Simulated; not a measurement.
## Run report: C2H5GaOS, molecular dynamics (part 1 of 3)

- system: C2H5GaOS
- method: RKS BLYP/6-31G*

The geometry comes from this level: PBE0-D4/def2-TZVP.

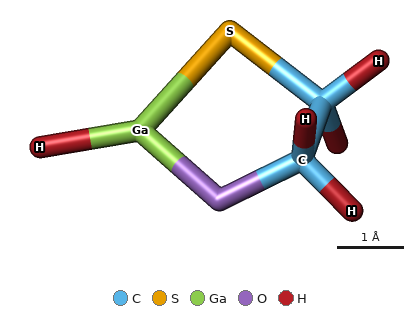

**Figure 1.** The structure as given in the input (stick view, seen at a tilt). Sticks mark near contacts.

### Input file
```yaml
crystal:
  periodic: [false, false, false]
  atoms:
    - {symbol: C, position_ang: [-0.703922, 0.620670, 0.371434]}
    - {symbol: C, position_ang: [-0.329254, -0.815621, 0.716152]}
    - {symbol: S, position_ang: [1.412275, -1.193994, 0.268249]}
    - {symbol: Ga, position_ang: [1.268451, 0.245299, -1.369297]}
    - {symbol: O, position_ang: [-0.304183, 0.999196, -0.922810]}
    - {symbol: H, position_ang: [-1.793671, 0.720008, 0.441457]}
    - {symbol: H, position_ang: [-0.258339, 1.295133, 1.116365]}
    - {symbol: H, position_ang: [-0.434937, -0.988541, 1.788447]}
    - {symbol: H, position_ang: [-0.969865, -1.523499, 0.186159]}
    - {symbol: H, position_ang: [2.113426, 0.641358, -2.596167]}
basis:
  gaussian: {orbitals: "6-31G*"}
hamiltonian: {xc: {name: BLYP}}
md: {timestep: 0.5 fs, n_steps: 50, ensemble: nvt_langevin, temperature: 700, initial_velocities: maxwell_boltzmann, friction: 0.01, seed: 302}
```

Run on 4 threads of Arm Neoverse V1, 23 GiB of memory available, shared host.

Run as:
```bash
dft run in.yaml --threads 4 --pin off --events-out ev --progress --plain --max-ram 10444MiB
```

### What the program printed
```
Functional definition: BLYP
  name "BLYP"
  cite "Becke, Phys. Rev. A 38, 3098 (1988) doi:10.1103/PhysRevA.38.3098"
  cite "Lee, Yang & Parr, Phys. Rev. B 37, 785 (1988) doi:10.1103/PhysRevB.37.785"
  parameter beta = 0.0042
  parameter a = 0.04918
  parameter b = 0.132
  parameter c = 0.2533
  parameter d = 0.349
  exchange = b88_x(beta = beta)
  correlation = lyp_c(a = a, b = b, c = c, d = d)
1291 factors; their error is unknown
mean field evaluation 1: about -67399.1052 eV, gradient 7.2e1 eV
mean field evaluation 2: about -67268.2180 eV, gradient 2.2e2 eV
mean field evaluation 4: about -67408.3322 eV, gradient 2.3e1 eV
mean field evaluation 8: about -67409.4072 eV, gradient 2.5e-1 eV
mean field evaluation 16: about -67409.3384 eV, gradient 2.8e-3 eV
mean field -67409.33844006 eV, -2477.2474959815 hartree, gradient 4.4e-5 eV, S^2 0.000000; 0 other end points of the search recorded, 0 dependent functions left out
the calculation of the forces begins
reference -67409.33878600 eV, -2477.2475086947 hartree; 36, 36 occupied and 73, 73 virtual orbitals, 1291 factors
md step     0: t =     0.00 fs  T =   630.0 K  F+E_penalty+E_count = -67409.33844006 eV  E_kin = 0.814338 eV  (30 SCF iters)
these checks for a lower state are left out or cut short: starts, cluster_reference, orbital_swaps, neighbouring_geometries, increment
1291 factors; their error is unknown
mean field -67409.32104544 eV, -2477.2468567409 hartree, gradient 1.3e-5 eV, S^2 0.000000; 0 other end points of the search recorded, 0 dependent functions left out
the calculation of the forces begins
reference -67409.32139186 eV, -2477.2468694717 hartree; 36, 36 occupied and 73, 73 virtual orbitals, 1291 factors
md step     1: t =     0.50 fs  T =   597.5 K  F+E_penalty+E_count = -67409.32104544 eV  E_kin = 0.772306 eV  (33 SCF iters)
[... from here on the SCF iterations and repeated set-up lines of each step are left out, up to the last step ...]
md step     2: t =     1.00 fs  T =   526.1 K  F+E_penalty+E_count = -67409.26413462 eV  E_kin = 0.679997 eV  (33 SCF iters)
md step     3: t =     1.50 fs  T =   461.2 K  F+E_penalty+E_count = -67409.18755242 eV  E_kin = 0.596150 eV  (33 SCF iters)
md step     4: t =     2.00 fs  T =   408.3 K  F+E_penalty+E_count = -67409.10755846 eV  E_kin = 0.527716 eV  (33 SCF iters)
md step     5: t =     2.50 fs  T =   334.1 K  F+E_penalty+E_count = -67409.04144385 eV  E_kin = 0.431796 eV  (33 SCF iters)
md step     6: t =     3.00 fs  T =   313.7 K  F+E_penalty+E_count = -67409.00163487 eV  E_kin = 0.405520 eV  (33 SCF iters)
md step     7: t =     3.50 fs  T =   297.0 K  F+E_penalty+E_count = -67408.99060241 eV  E_kin = 0.383940 eV  (34 SCF iters)
md step     8: t =     4.00 fs  T =   319.8 K  F+E_penalty+E_count = -67409.00105900 eV  E_kin = 0.413395 eV  (34 SCF iters)
md step     9: t =     4.50 fs  T =   332.7 K  F+E_penalty+E_count = -67409.02423945 eV  E_kin = 0.430065 eV  (33 SCF iters)
md step    10: t =     5.00 fs  T =   336.5 K  F+E_penalty+E_count = -67409.05628972 eV  E_kin = 0.434998 eV  (33 SCF iters)
md step    11: t =     5.50 fs  T =   397.2 K  F+E_penalty+E_count = -67409.09254422 eV  E_kin = 0.513460 eV  (33 SCF iters)
md step    12: t =     6.00 fs  T =   435.6 K  F+E_penalty+E_count = -67409.11980506 eV  E_kin = 0.563040 eV  (33 SCF iters)
md step    13: t =     6.50 fs  T =   446.9 K  F+E_penalty+E_count = -67409.12506038 eV  E_kin = 0.577723 eV  (33 SCF iters)
md step    14: t =     7.00 fs  T =   424.6 K  F+E_penalty+E_count = -67409.10712574 eV  E_kin = 0.548774 eV  (33 SCF iters)
md step    15: t =     7.50 fs  T =   404.0 K  F+E_penalty+E_count = -67409.07156401 eV  E_kin = 0.522207 eV  (33 SCF iters)
md step    16: t =     8.00 fs  T =   379.6 K  F+E_penalty+E_count = -67409.02741465 eV  E_kin = 0.490707 eV  (33 SCF iters)
md step    17: t =     8.50 fs  T =   364.3 K  F+E_penalty+E_count = -67408.99680616 eV  E_kin = 0.470856 eV  (33 SCF iters)
md step    18: t =     9.00 fs  T =   350.8 K  F+E_penalty+E_count = -67409.00036088 eV  E_kin = 0.453459 eV  (33 SCF iters)
md step    19: t =     9.50 fs  T =   361.9 K  F+E_penalty+E_count = -67409.03720738 eV  E_kin = 0.467743 eV  (33 SCF iters)
md step    20: t =    10.00 fs  T =   392.3 K  F+E_penalty+E_count = -67409.09237797 eV  E_kin = 0.507141 eV  (33 SCF iters)
md step    21: t =    10.50 fs  T =   384.0 K  F+E_penalty+E_count = -67409.14786202 eV  E_kin = 0.496359 eV  (33 SCF iters)
md step    22: t =    11.00 fs  T =   388.4 K  F+E_penalty+E_count = -67409.18930761 eV  E_kin = 0.502017 eV  (33 SCF iters)
md step    23: t =    11.50 fs  T =   425.6 K  F+E_penalty+E_count = -67409.20828116 eV  E_kin = 0.550144 eV  (33 SCF iters)
md step    24: t =    12.00 fs  T =   449.1 K  F+E_penalty+E_count = -67409.19935542 eV  E_kin = 0.580476 eV  (33 SCF iters)
md step    25: t =    12.50 fs  T =   473.4 K  F+E_penalty+E_count = -67409.16583333 eV  E_kin = 0.611942 eV  (33 SCF iters)
md step    26: t =    13.00 fs  T =   443.3 K  F+E_penalty+E_count = -67409.11959945 eV  E_kin = 0.572991 eV  (33 SCF iters)
md step    27: t =    13.50 fs  T =   398.2 K  F+E_penalty+E_count = -67409.07972890 eV  E_kin = 0.514681 eV  (33 SCF iters)
md step    28: t =    14.00 fs  T =   366.8 K  F+E_penalty+E_count = -67409.05751045 eV  E_kin = 0.474063 eV  (34 SCF iters)
md step    29: t =    14.50 fs  T =   368.8 K  F+E_penalty+E_count = -67409.05231875 eV  E_kin = 0.476743 eV  (33 SCF iters)
md step    30: t =    15.00 fs  T =   362.7 K  F+E_penalty+E_count = -67409.05981401 eV  E_kin = 0.468865 eV  (34 SCF iters)
md step    31: t =    15.50 fs  T =   392.4 K  F+E_penalty+E_count = -67409.07548137 eV  E_kin = 0.507227 eV  (33 SCF iters)
md step    32: t =    16.00 fs  T =   408.1 K  F+E_penalty+E_count = -67409.09186001 eV  E_kin = 0.527462 eV  (33 SCF iters)
md step    33: t =    16.50 fs  T =   423.1 K  F+E_penalty+E_count = -67409.09693477 eV  E_kin = 0.546944 eV  (33 SCF iters)
md step    34: t =    17.00 fs  T =   400.3 K  F+E_penalty+E_count = -67409.08777827 eV  E_kin = 0.517490 eV  (33 SCF iters)
md step    35: t =    17.50 fs  T =   378.3 K  F+E_penalty+E_count = -67409.06743011 eV  E_kin = 0.488964 eV  (33 SCF iters)
md step    36: t =    18.00 fs  T =   337.5 K  F+E_penalty+E_count = -67409.03815368 eV  E_kin = 0.436206 eV  (34 SCF iters)
md step    37: t =    18.50 fs  T =   293.2 K  F+E_penalty+E_count = -67409.00354520 eV  E_kin = 0.379039 eV  (33 SCF iters)
md step    38: t =    19.00 fs  T =   268.2 K  F+E_penalty+E_count = -67408.97238078 eV  E_kin = 0.346613 eV  (52 SCF iters)
md step    39: t =    19.50 fs  T =   258.6 K  F+E_penalty+E_count = -67408.95705306 eV  E_kin = 0.334249 eV  (34 SCF iters)
md step    40: t =    20.00 fs  T =   296.0 K  F+E_penalty+E_count = -67408.96542190 eV  E_kin = 0.382608 eV  (34 SCF iters)
md step    41: t =    20.50 fs  T =   347.6 K  F+E_penalty+E_count = -67408.99899690 eV  E_kin = 0.449364 eV  (33 SCF iters)
md step    42: t =    21.00 fs  T =   411.2 K  F+E_penalty+E_count = -67409.05115969 eV  E_kin = 0.531482 eV  (34 SCF iters)
md step    43: t =    21.50 fs  T =   492.8 K  F+E_penalty+E_count = -67409.10885327 eV  E_kin = 0.637040 eV  (34 SCF iters)
md step    44: t =    22.00 fs  T =   523.1 K  F+E_penalty+E_count = -67409.15736076 eV  E_kin = 0.676111 eV  (33 SCF iters)
md step    45: t =    22.50 fs  T =   554.1 K  F+E_penalty+E_count = -67409.18623701 eV  E_kin = 0.716183 eV  (33 SCF iters)
md step    46: t =    23.00 fs  T =   539.4 K  F+E_penalty+E_count = -67409.19239216 eV  E_kin = 0.697223 eV  (33 SCF iters)
md step    47: t =    23.50 fs  T =   550.7 K  F+E_penalty+E_count = -67409.17763872 eV  E_kin = 0.711895 eV  (33 SCF iters)
md step    48: t =    24.00 fs  T =   510.8 K  F+E_penalty+E_count = -67409.15000338 eV  E_kin = 0.660258 eV  (33 SCF iters)
md step    49: t =    24.50 fs  T =   497.7 K  F+E_penalty+E_count = -67409.12378826 eV  E_kin = 0.643377 eV  (33 SCF iters)
these checks for a lower state are left out or cut short: starts, cluster_reference, orbital_swaps, neighbouring_geometries, increment
1291 factors; their error is unknown
mean field evaluation 416: about -67409.1118 eV, gradient 3.2e-1 eV
mean field -67409.11199105 eV, -2477.2391741338 hartree, gradient 1.6e-5 eV, S^2 0.000000; 0 other end points of the search recorded, 0 dependent functions left out
the calculation of the forces begins
reference -67409.11233832 eV, -2477.2391868960 hartree; 36, 36 occupied and 73, 73 virtual orbitals, 1291 factors
1291 factors; their error is unknown
mean field -67409.11199105 eV, -2477.2391741338 hartree, gradient 1.6e-5 eV, S^2 0.000000; 1 other end points of the search recorded, 0 dependent functions left out
the calculation of the forces begins
reference -67409.11233832 eV, -2477.2391868960 hartree; 36, 36 occupied and 73, 73 virtual orbitals, 1291 factors
md step    50: t =    25.00 fs  T =   484.6 K  F+E_penalty+E_count = -67409.11199105 eV  E_kin = 0.626438 eV  (53 SCF iters)
```

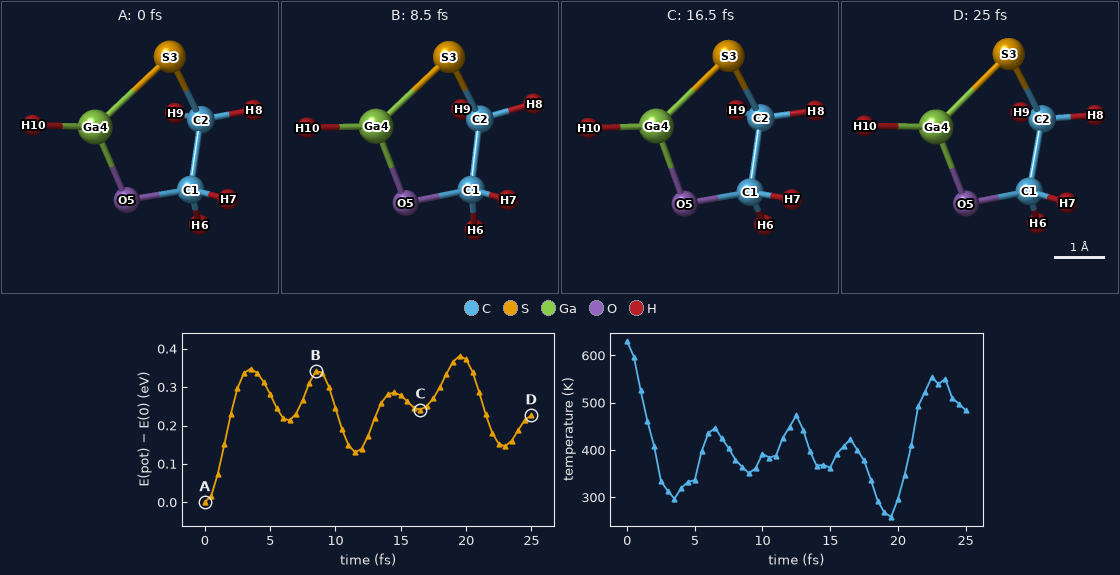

**Figure 2.** Frames of the molecular dynamics (ball-and-stick, seen at a tilt) above the curves, on which the letters mark them. The trajectory kept here has 51 frames over 25 fs. The temperature starts at 630 K, ranges from 259 to 630 K and averages 415 K over the second half. The potential energy ends 0.226 eV above its first value. After an unweighted best fit of the last frame on the first, the root-mean-square displacement is 0.09 Å, and H9 has moved furthest (0.16 Å).

```
Total energy: -67409.11233832 eV, -2477.2391868960 hartree
Atom 0 at    -0.754714     0.508942     0.408026 Å, force     2.704521     0.802275     0.693412 eV/Å
Atom 1 at    -0.211976    -0.911930     0.815285 Å, force    -1.151394    -0.391831    -1.309021 eV/Å
Atom 2 at     1.592866    -1.169777     0.224543 Å, force    -0.499028    -0.522748     0.743241 eV/Å
Atom 3 at     1.182335     0.234271    -1.391982 Å, force     0.519874     0.520235    -1.796493 eV/Å
Atom 4 at    -0.409892     0.975528    -0.905331 Å, force    -0.446731    -0.398865    -0.086089 eV/Å
Atom 5 at    -1.798761     0.477448     0.537380 Å, force    -1.878788     0.145368     0.040905 eV/Å
Atom 6 at    -0.299571     1.289898     1.117547 Å, force    -0.647465    -0.892843    -0.277899 eV/Å
Atom 7 at    -0.269585    -0.935331     1.890543 Å, force     0.331335    -0.249235     0.852125 eV/Å
Atom 8 at    -0.927612    -1.753580     0.430063 Å, force     1.326454     1.134330     0.284366 eV/Å
Atom 9 at     1.835361     0.590539    -2.853044 Å, force    -0.258779    -0.146688     0.855455 eV/Å
Dipole moment:    -0.119370    -0.059150     0.176289 e Å
```

### Trajectory as extended XYZ (Å, eV, eV/Å), 45 of the 51 frames kept, from step=0 to step=50
```
10
Properties=species:S:1:pos:R:3:forces:R:3 step=0 time_fs=0.0 energy=-67409.33844 temperature=630.0
C    -0.7039    0.6207    0.3714   -0.3042   0.0764   0.5146
C    -0.3293   -0.8156    0.7162   -0.3832  -0.2103   0.2579
S     1.4123   -1.1940    0.2682    0.9292  -0.6807   0.2856
Ga    1.2685    0.2453   -1.3693    0.6479   0.0256  -0.5851
O    -0.3042    0.9992   -0.9228   -0.4598   0.6980  -0.7533
H    -1.7937    0.7200    0.4415   -0.3459   0.0508   0.0253
H    -0.2583    1.2951    1.1164    0.1168   0.2524   0.2517
H    -0.4349   -0.9885    1.7884   -0.0745  -0.0620   0.3464
H    -0.9699   -1.5235    0.1862   -0.2428  -0.2293  -0.1421
H     2.1134    0.6414   -2.5962    0.1166   0.0791  -0.2008
10
Properties=species:S:1:pos:R:3:forces:R:3 step=1 time_fs=0.5 energy=-67409.32105 temperature=597.5
C    -0.7053    0.6167    0.3725    0.3361   0.5078   0.7661
C    -0.3221   -0.8140    0.7182   -0.9135  -0.8776  -0.1739
S     1.4141   -1.1921    0.2669    0.9758  -0.6869   0.2675
Ga    1.2674    0.2450   -1.3693    0.5386   0.0519  -0.5526
O    -0.3083    0.9997   -0.9229   -0.3578   0.6205  -0.7367
H    -1.7809    0.7205    0.4314   -0.8015   0.0559   0.1254
H    -0.2527    1.3097    1.1271   -0.1282  -0.1461  -0.1208
H    -0.4207   -0.9987    1.7853   -0.0912  -0.0094   0.4899
H    -0.9828   -1.5511    0.1913    0.2678   0.3834   0.2006
H     2.0956    0.6359   -2.6020    0.1738   0.1005  -0.2655
10
Properties=species:S:1:pos:R:3:forces:R:3 step=2 time_fs=1.0 energy=-67409.26414 temperature=526.1
C    -0.7068    0.6127    0.3738    0.9080   0.8696   0.9251
C    -0.3153   -0.8123    0.7200   -1.3398  -1.4367  -0.4591
S     1.4160   -1.1902    0.2654    1.0207  -0.6933   0.2525
Ga    1.2663    0.2446   -1.3693    0.4328   0.0837  -0.5251
O    -0.3126    1.0005   -0.9235   -0.2556   0.5392  -0.7009
H    -1.7700    0.7214    0.4211   -1.2296   0.0606   0.2218
H    -0.2477    1.3217    1.1373   -0.3247  -0.4625  -0.4130
H    -0.4069   -1.0080    1.7836   -0.1079   0.0409   0.5754
H    -0.9945   -1.5770    0.1957    0.6695   0.8786   0.4506
H     2.0787    0.6310   -2.6074    0.2266   0.1197  -0.3273
10
Properties=species:S:1:pos:R:3:forces:R:3 step=3 time_fs=1.5 energy=-67409.18755 temperature=461.2
C    -0.7083    0.6089    0.3753    1.3643   1.1704   1.0111
C    -0.3088   -0.8110    0.7213   -1.6597  -1.8710  -0.6013
S     1.4178   -1.1883    0.2640    1.0653  -0.6991   0.2375
Ga    1.2653    0.2441   -1.3692    0.3361   0.1239  -0.5116
O    -0.3169    1.0017   -0.9241   -0.1465   0.4544  -0.6610
H    -1.7620    0.7222    0.4096   -1.5737   0.0616   0.3167
H    -0.2429    1.3325    1.1460   -0.4885  -0.7187  -0.6364
H    -0.3935   -1.0167    1.7829   -0.1228   0.0918   0.6084
H    -1.0033   -1.6005    0.2005    0.9582   1.2534   0.6107
H     2.0635    0.6271   -2.6130    0.2674   0.1333  -0.3741
10
Properties=species:S:1:pos:R:3:forces:R:3 step=5 time_fs=2.5 energy=-67409.04144 temperature=334.1
C    -0.7102    0.6021    0.3789    1.7535   1.6502   1.0364
C    -0.2973   -0.8088    0.7234   -2.0619  -2.4748  -0.5878
S     1.4216   -1.1846    0.2615    1.1497  -0.7083   0.2080
Ga    1.2635    0.2433   -1.3692    0.1471   0.2019  -0.4842
O    -0.3261    1.0036   -0.9265    0.0748   0.2868  -0.5693
H    -1.7558    0.7280    0.3882   -1.8492   0.0140   0.4788
H    -0.2363    1.3490    1.1576   -0.6982  -1.0584  -0.9058
H    -0.3696   -1.0359    1.7835   -0.1387   0.2207   0.5779
H    -1.0127   -1.6368    0.2156    1.2772   1.7098   0.7127
H     2.0330    0.6207   -2.6238    0.3457   0.1580  -0.4667
10
Properties=species:S:1:pos:R:3:forces:R:3 step=6 time_fs=3.0 energy=-67409.00163 temperature=313.7
C    -0.7106    0.5993    0.3813    1.6403   1.8380   0.9805
C    -0.2926   -0.8083    0.7240   -2.1704  -2.6714  -0.3864
S     1.4236   -1.1826    0.2605    1.1892  -0.7183   0.1984
Ga    1.2627    0.2427   -1.3689    0.0731   0.2467  -0.4974
O    -0.3305    1.0042   -0.9277    0.1758   0.2117  -0.5241
H    -1.7587    0.7328    0.3789   -1.7143  -0.0421   0.5495
H    -0.2338    1.3534    1.1600   -0.7550  -1.1446  -0.9601
H    -0.3586   -1.0448    1.7871   -0.1372   0.3066   0.4488
H    -1.0126   -1.6484    0.2267    1.3310   1.8100   0.6797
H     2.0197    0.6169   -2.6302    0.3676   0.1633  -0.4889
```

The run behind this (10 atoms in its input) took 74 s (wall time) on 4 threads of Arm Neoverse V1. The machine was shared, and the program was a development build.
